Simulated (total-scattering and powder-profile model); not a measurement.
# From distances to a structure

The pair distribution function below belongs to a cubic compound of titanium and carbon in the ratio 1 : 1. It was computed for X-rays, with data up to Q = 18 Å⁻¹. What is the structure, and how long is the edge of its cell?

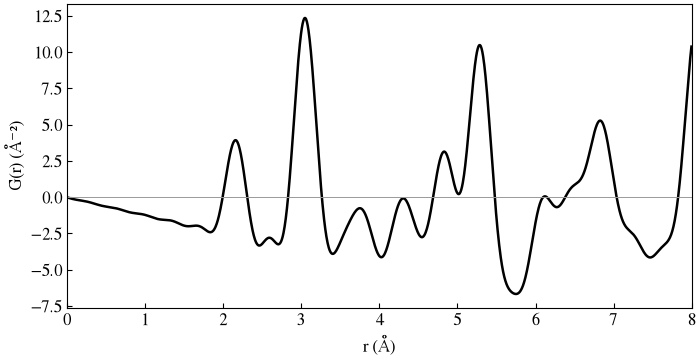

**Solution.** The first three peaks stand at 2.16 Å, 3.05 Å and 3.75 Å, in the ratio 1 : 1.41 : 1.74. For a compound AB the common cubic types give 1 : √2 : √3 (rock salt), 1 : 1.63 : 1.91 (zinc blende) and 1 : 1.15 : 1.63 (caesium chloride), so this is rock salt. The edge is a = 2r₁ = 4.32 Å; the structure of TiC used for the curve has 4.319 Å.
